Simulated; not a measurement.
# Geometry relaxation, with input and output: W$_{8}$S$_{16}$Cl (part 1 of 5)

- system: W$_{8}$S$_{16}$Cl (slab, 25 atoms in the cell)
- method: DFT PBE+D3(BJ), scalar-relativistic, plane waves, PAW, spin-polarised

The structure derives from an entry of the Crystallography Open Database. The input holds or restrains some coordinates. Forces given for the steps count only the free coordinates. It belongs to a series of runs on one base structure; here: Cl put at a hollow S-S-S site. Figures and captions count atoms from 1; the log counts them from 0 in places.

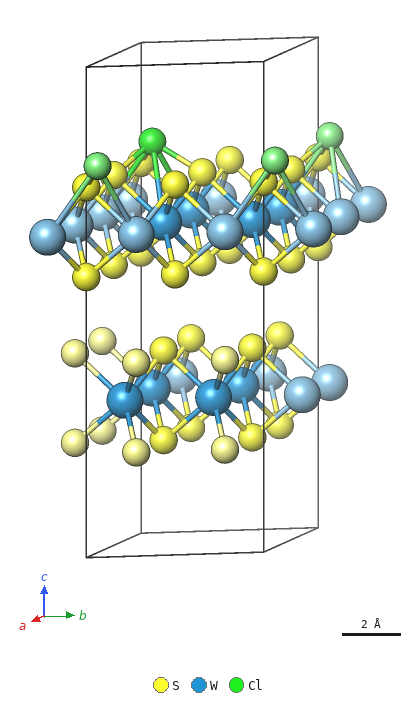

The structure as given in the input (ball-and-stick view of the cell of the calculation, with the vacuum cut short, seen slightly off an axis; neighbours outside the cell are drawn fainter). An atom can appear more than once, as a periodic image.

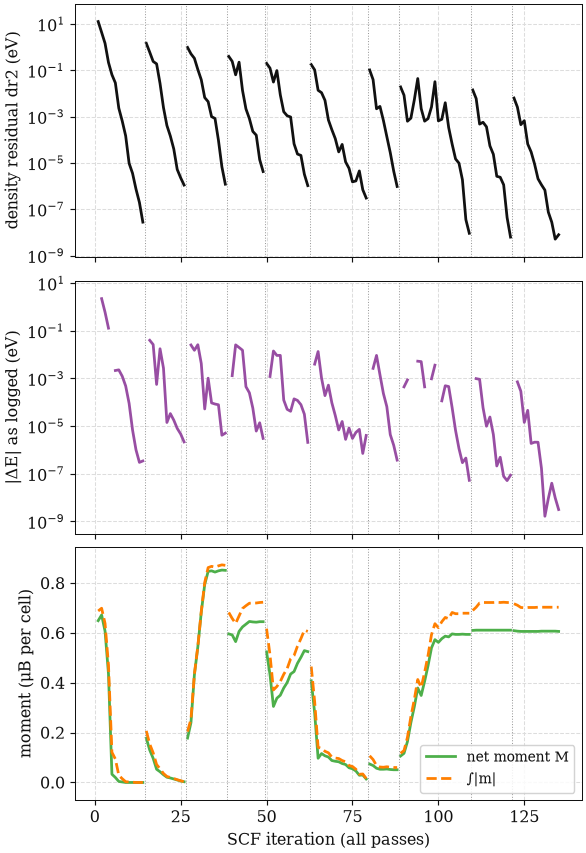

Convergence of the self-consistent field: density residual dr2, size of the energy change and magnetic moment against the SCF iteration. The dotted lines part the SCF passes of the relaxation: geometry steps, rejected trials and re-solves on a re-selected basis. The 10 passes take 9 to 21 iterations each, 135 in all. The net moment starts and ends at 0.6 μB per cell, with excursions between 0.0 and 0.9 on the way.

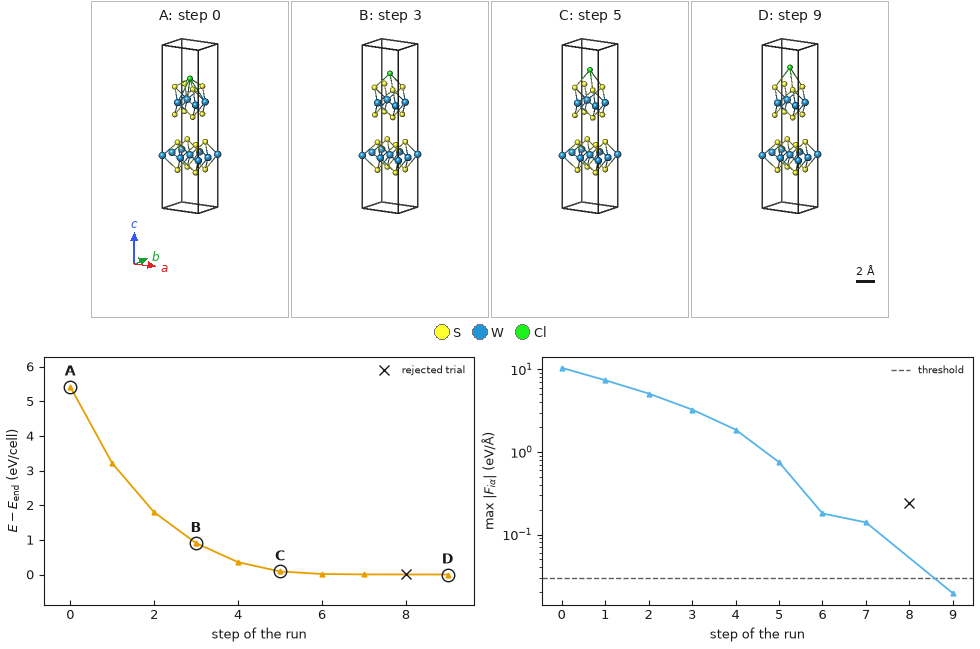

Frames of the restrained relaxation (ball-and-stick view of the cell of the calculation, with the vacuum cut short (origin shifted), seen slightly off an axis) above the curves, on which the letters mark them (the first geometry is step 0 here and step 1 in the log).

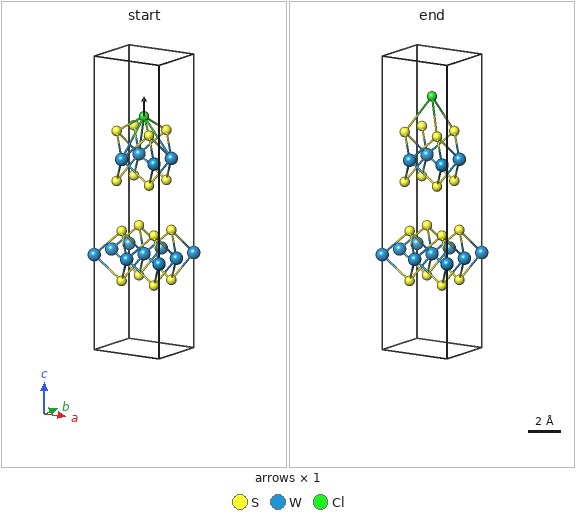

Before (left) and after (right) the restrained relaxation, at one scale (ball-and-stick view of the cell of the calculation, with the vacuum cut short (origin shifted), seen slightly off an axis). The black arrows give the displacements, at true length. After 9 geometry steps the energy has fallen by 5.423 eV per cell of the calculation. The largest force component goes from 10 to 0.019 eV/Å. The line search rejected the trial step at point 8 (counted from 0) and went back. Cl25 moves most: 1.26 Å. By element the largest moves are Cl 1.26 Å, S 0.07 Å, W 0.06 Å. The cell doesn't change. Distances before and after: W17–Cl25 3.157 → 4.295 Å, S22–Cl25 2.079 → 2.948 Å, W17–S23 2.411 → 2.399 Å, W17–S21 2.411 → 2.417 Å. Bonds break: S22–Cl25 (2.08 → 2.95 Å), S23–Cl25 (2.08 → 2.95 Å), S24–Cl25 (2.08 → 2.95 Å). Among the angles that change: S22–Cl25–S23 98.8° → 64.4°, W17–S24–Cl25 89.0° → 106.4°. (Atoms are counted from 1 in the order of the input.)

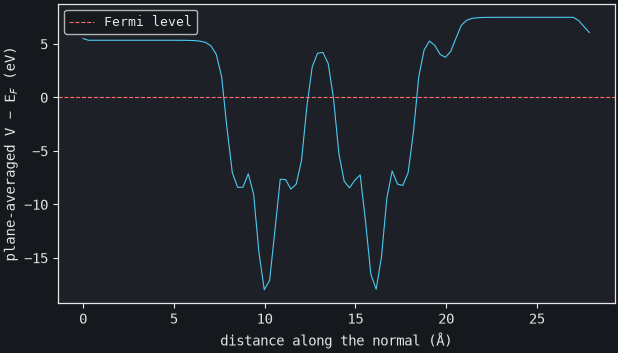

Plane average of the electrostatic potential energy of an electron across the cell, from the Fermi level. The vacuum level lies 7.49 eV above the Fermi level on the upper side and 5.35 eV on the lower.

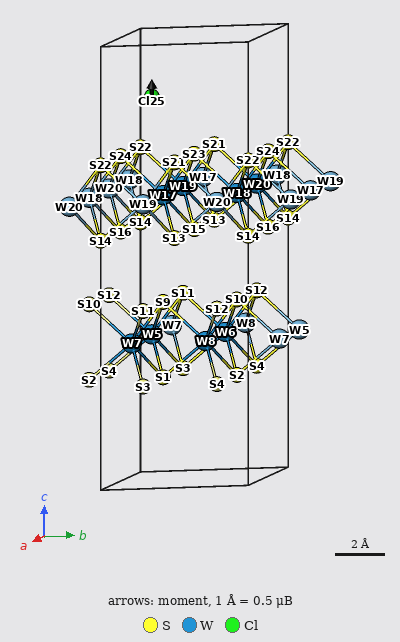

Magnetic moments of the sites as black arrows (ball-and-stick view of the cell of the calculation, with the vacuum cut short, seen slightly off an axis; neighbours outside the cell are drawn fainter; atoms are numbered from 1 in the order of the input); small moments hardly show. The run is collinear, so the axis drawn is arbitrary. Site moments: Cl25 (0.37 μB). They are counted near the atoms and needn't add up to the moment of the cell.

The input that produced these results follows, with the program's output.

Input file
```yaml
crystal:
  lattice:
    - [6.3144062686, 0.0, 0.0]
    - [-3.1572031343, 5.4684362384, 0.0]
    - [0.0, 0.0, 28.1845726553]
  atoms:
    - { symbol: S, position: [0.6666666667, 0.3333333333, 0.3015834267] }
    - { symbol: S, position: [0.6666666667, 0.8333333333, 0.3015834267] }
    - { symbol: S, position: [0.1666666667, 0.3333333333, 0.3015834267] }
    - { symbol: S, position: [0.1666666667, 0.8333333333, 0.3015834267] }
    - { symbol: W, position: [0.3333333333, 0.1666666667, 0.3574026072] }
    - { symbol: W, position: [0.3333333333, 0.6666666667, 0.3574026072] }
    - { symbol: W, position: [0.8333333333, 0.1666666667, 0.3574026072] }
    - { symbol: W, position: [0.8333333333, 0.6666666667, 0.3574026072] }
    - { symbol: S, position: [0.6666666667, 0.3333333333, 0.4131787546] }
    - { symbol: S, position: [0.6666666667, 0.8333333333, 0.4131787546] }
    - { symbol: S, position: [0.1666666667, 0.3333333333, 0.4131787546] }
    - { symbol: S, position: [0.1666666667, 0.8333333333, 0.4131787546] }
    - { symbol: S, position: [0.0, 0.5, 0.5171330744] }
    - { symbol: S, position: [0.0, 0.0, 0.5171330744] }
    - { symbol: S, position: [0.5, 0.5, 0.5171330744] }
    - { symbol: S, position: [0.5, 0.0, 0.5171330744] }
    - { symbol: W, position: [0.6666666667, 0.3333333333, 0.5729892708] }
    - { symbol: W, position: [0.6666666667, 0.8333333333, 0.5729892708] }
    - { symbol: W, position: [0.1666666667, 0.3333333333, 0.5729892708] }
    - { symbol: W, position: [0.1666666667, 0.8333333333, 0.5729892708] }
    - { symbol: S, position: [0.0, 0.5, 0.6289716059] }
    - { symbol: S, position: [0.0, 0.0, 0.6289716059] }
    - { symbol: S, position: [0.5, 0.5, 0.6289716059] }
    - { symbol: S, position: [0.5, 0.0, 0.6289716059] }
    - { symbol: Cl, position: [0.3333333333, 0.1666666667, 0.6644520091], spin: 1.0 }
basis:
  ecutwfc: 420
kpoints:
  mp_grid: { grid: [6, 6, 1] }
hamiltonian:
  xc: pbe
  dispersion: d3bj
scf:
  occupations: { method: gaussian, width: 0.05 }
output:
  forces: true
  eigenvalues: true
  populations: true
magnetization:
  spin_polarized: true
relax:
  adjacent_minimum: "off"
  f_tol: 0.03
  max_steps: 70
  constraints: [{ sites: [0, 1, 2, 3, 4, 5, 6, 7, 8, 9, 10, 11] }]
efield:
  axis: 3
  dipole_correction: true
  ramp_width: 0.04
```

Command:
```bash
dft run input.yaml --threads 4 --pin off --max-ram 10240MiB --backend cpu --events-out ev --progress --plain --runs-dir out
```

Output
```
Engine: dft, x86_64-unknown-linux-gnu
Pseudopotentials: kind: paw
Pseudopotential: S, paw, valence charge 6, recommended cutoff 420 eV (normal), S.paw
Pseudopotential: W, paw, valence charge 14, recommended cutoff 420 eV (normal), W.paw
Pseudopotential: Cl, paw, valence charge 7, recommended cutoff 420 eV (normal), Cl.paw
Functional definition: PBE
  parameter kappa = 0.804
  parameter beta = 0.06672455060314922
  exchange = pbe_x(kappa = kappa, mu = beta*pi^2/3)
  correlation = pbe_c(beta = beta)
Crystal: 25 atoms, lattice volume = 973.211 Å³
Basis set: ecut = 420 eV, 19055 PW (Γ), exchange–correlation on 90×90×384 points (8 copies of the dense FFT grid, shifted against one another)
Bands: 133, of which v1, the nominal top of the filled ones, is band 108 counted from 1 (107 counted from 0)
Symmetry: 6 space group operations
k-points: 7 of 36 (time reversal used)
Non-local potential: S, projectors of the file, l = 0: 2, l = 1: 2, l = 2: 2
Non-local potential: W, projectors of the file, l = 0: 3, l = 1: 2, l = 2: 2, l = 3: 1
Non-local potential: Cl, projectors of the file, l = 0: 2, l = 1: 2, l = 2: 2
PAW form: soft (Blöchl's): semilocal exchange-correlation on the pseudo side does not see the compensation charge
PAW one-centre angular grid: S, 110 points (default); XC on 64 Gauss nodes
PAW one-centre angular grid: W, 590 points (default); XC on 64 Gauss nodes
PAW one-centre angular grid: Cl, 110 points (default); XC on 64 Gauss nodes
Starting moments: Σ|m| = 1 μB on 1 of 25 sites
Initial wavefunctions: pseudopotential atomic-orbital guess
Functional: x = pbe(κ = 0.804, μ = 0.2195149727645171), c = pbe(β = 0.06672455060314922)
```

Run time: the PBE+D3(BJ) relaxation behind this (25 atoms in its input) took 14 min (wall time) on 4 threads of Intel Xeon Platinum 8175M (Skylake/Cascade Lake), with a peak memory of 3.5 GiB. The host was shared, and the program was a development build.
